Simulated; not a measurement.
# Er⁴⁺: atomic calculation

- system: the erbium ion Er⁴⁺ in the configuration [Xe] 4f10 (high spin).
- method: scalar-relativistic Kohn-Sham, PBE, spin-polarised, spherical densities, finite nucleus (the in-house radial solver)

**Input file**
```
Z 68
configuration [Xe] 4f10
relativity scalar-relativistic
functional pbe,pbe
spin polarised
nucleus finite rms 5.2516 fm
c 137.035999084
```

Energies in input and log are in hartree, lengths in bohr (the nuclear radius in fm).

Launched within a batch (the task file carries these settings):
```bash
python <driver script> task.json out
```

**Log**
```
1s      1   1.0000       -2110.00227718
2s      1   1.0000        -356.17998314
2p      1   3.0000        -315.29453318
3s      1   1.0000         -81.46411605
3p      1   3.0000         -69.02349469
3d      1   5.0000         -53.43097465
4s      1   1.0000         -17.76968197
4p      1   3.0000         -13.66532490
4d      1   5.0000          -8.16256439
4f      1   7.0000          -2.12081903
5s      1   1.0000          -3.67799653
5p      1   3.0000          -2.64826065
1s      2   1.0000       -2110.00228327
2s      2   1.0000        -356.17828779
2p      2   3.0000        -315.29330627
3s      2   1.0000         -81.39509631
3p      2   3.0000         -68.95458360
3d      2   5.0000         -53.37844757
4s      2   1.0000         -17.62599014
4p      2   3.0000         -13.52420719
4d      2   5.0000          -8.02425038
4f      2   3.0000          -1.99414050
5s      2   1.0000          -3.61486726
5p      2   3.0000          -2.60232020
Etot -13081.845915860999
Ekin 14180.714496321125
Encl -31976.699797348396
Eh 4989.969636335416
Exc -275.83025116914433
err 1.3057865440304425e-08
it 15
```

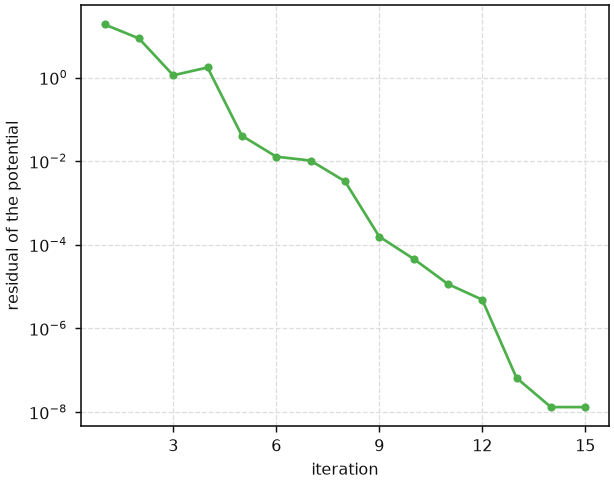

Fig. 1: Convergence: residual of the potential against the iteration. The residual falls almost steadily, with no more than small rises or pauses. It goes from 19 to 1.3×10⁻⁸ in 15 steps.

**Orbitals**

| orbital | occupation | energy (eV) | ⟨r⟩ (bohr) | outer maximum (bohr) |
| --- | --- | --- | --- | --- |
| 1s down | 1 | −57416.1 | 0.02037 | 0.0129 |
| 1s up | 1 | −57416.1 | 0.02037 | 0.0129 |
| 2s up | 1 | −9692.2 | 0.08647 | 0.0732 |
| 2s down | 1 | −9692.1 | 0.08647 | 0.0732 |
| 2p up | 3 | −8579.6 | 0.07672 | 0.0596 |
| 2p down | 3 | −8579.6 | 0.07672 | 0.0596 |
| 3s up | 1 | −2216.8 | 0.2254 | 0.207 |
| 3s down | 1 | −2214.9 | 0.2253 | 0.207 |
| 3p up | 3 | −1878.2 | 0.2246 | 0.204 |
| 3p down | 3 | −1876.3 | 0.2245 | 0.204 |
| 3d up | 5 | −1453.9 | 0.2039 | 0.166 |
| 3d down | 5 | −1452.5 | 0.2037 | 0.166 |
| 4s up | 1 | −483.538 | 0.5071 | 0.474 |
| 4s down | 1 | −479.628 | 0.5072 | 0.474 |
| 4p up | 3 | −371.852 | 0.5372 | 0.495 |
| 4p down | 3 | −368.012 | 0.5375 | 0.495 |
| 4d up | 5 | −222.115 | 0.5792 | 0.511 |
| 4d down | 5 | −218.351 | 0.5800 | 0.511 |
| 5s up | 1 | −100.083 | 1.199 | 1.09 |
| 5s down | 1 | −98.366 | 1.208 | 1.09 |
| 5p up | 3 | −72.063 | 1.376 | 1.22 |
| 5p down | 3 | −70.813 | 1.389 | 1.23 |
| 4f up | 7 | −57.710 | 0.7220 | 0.500 |
| 4f down | 3 | −54.263 | 0.7353 | 0.502 |

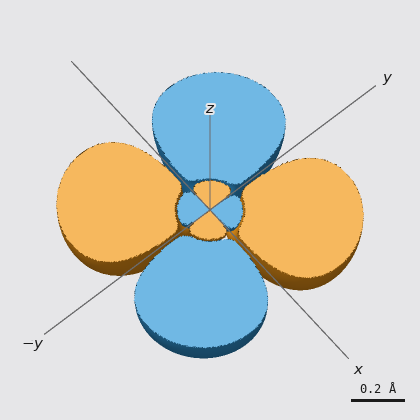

Fig. 2: The 4d(xy) orbital of down spin. The radial function comes from the spherical calculation and is multiplied by a real spherical harmonic; the overall sign is chosen so that the largest lobe of P(r) is positive; at the scalar-relativistic level it is the large component. The surface of constant |ψ| that holds about 95 % of the electron is drawn, orange where ψ is positive and blue where it is negative, with the half in front of the xy plane cut away and the cut face painted. It has the nodal planes xz and yz and 1 radial node, at r = 0.245 bohr. The outermost maximum of P² lies at 0.511 bohr, ⟨r⟩ = 0.580 bohr, 90 % of the charge lies within 0.871 bohr, and the eigenvalue is −218.4 eV, with 5 electrons in the shell for this spin.

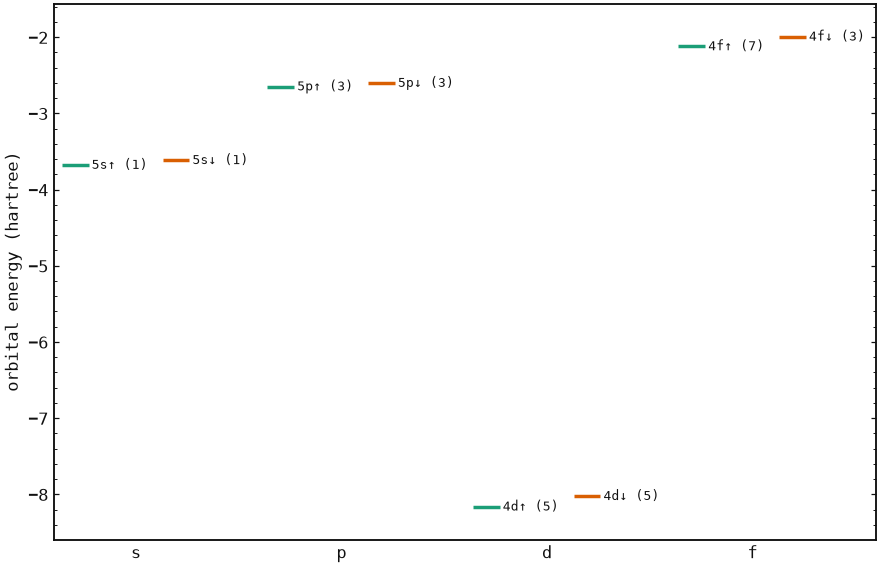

Fig. 3: The outer levels are drawn by angular momentum (occupations in brackets, up spins at the left of each column and down spins at the right). The highest occupied level is 4f down at −1.99 hartree. The highest 4 occupied levels, from the top down, are 4f down (−1.99 hartree), 4f up (−2.12 hartree), 5p down (−2.60 hartree), 5p up (−2.65 hartree). The largest exchange splitting (down less up) among the shells drawn in both spins is that of 4d, 0.138 hartree.

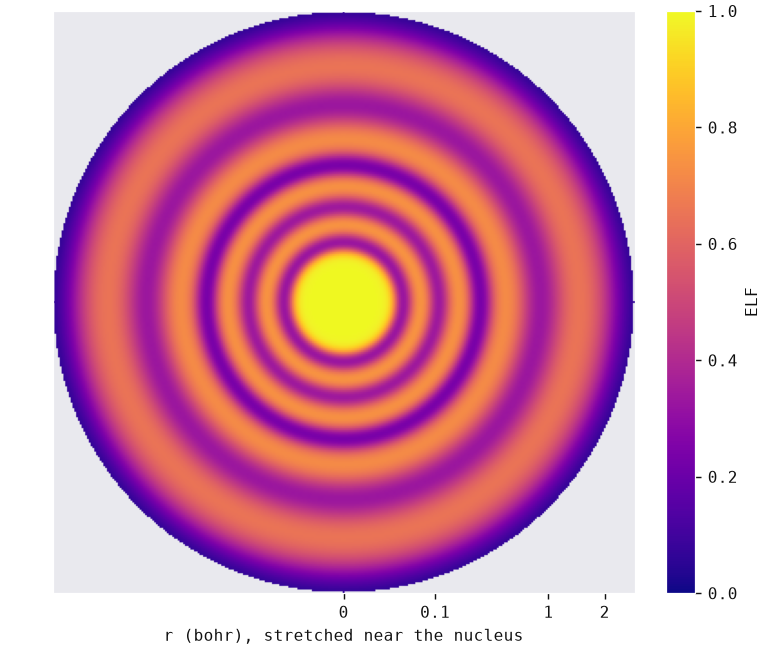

Fig. 4: The electron localisation function as a disc about the nucleus, with the radius drawn as r to the power 0.35. Rings of low ELF, its minima, lie near r = 0.030, 0.11, 0.32 and 0.91 bohr and part the shells. Its maxima away from the nucleus lie near 0.062 bohr (0.74), 0.20 bohr (0.74), 0.52 bohr (0.72) and 1.5 bohr (0.65).

**Summary**

- outcome: converged
- total energy: −13081.8459 hartree
- kinetic energy: 14180.7145 hartree
- electron–nucleus energy: −31976.6998 hartree
- Hartree energy: 4989.9696 hartree
- exchange–correlation energy: −275.830251 hartree
- radius at density 0.001 e/bohr³: 2.98 bohr
- SCF iterations: 15
- hardware: 1 thread of Arm Neoverse V2, 95 GiB of memory available, shared host

Time and hardware: the run behind this took 0.23 s (wall time) on one thread of Arm Neoverse V2. The machine was shared with other jobs.
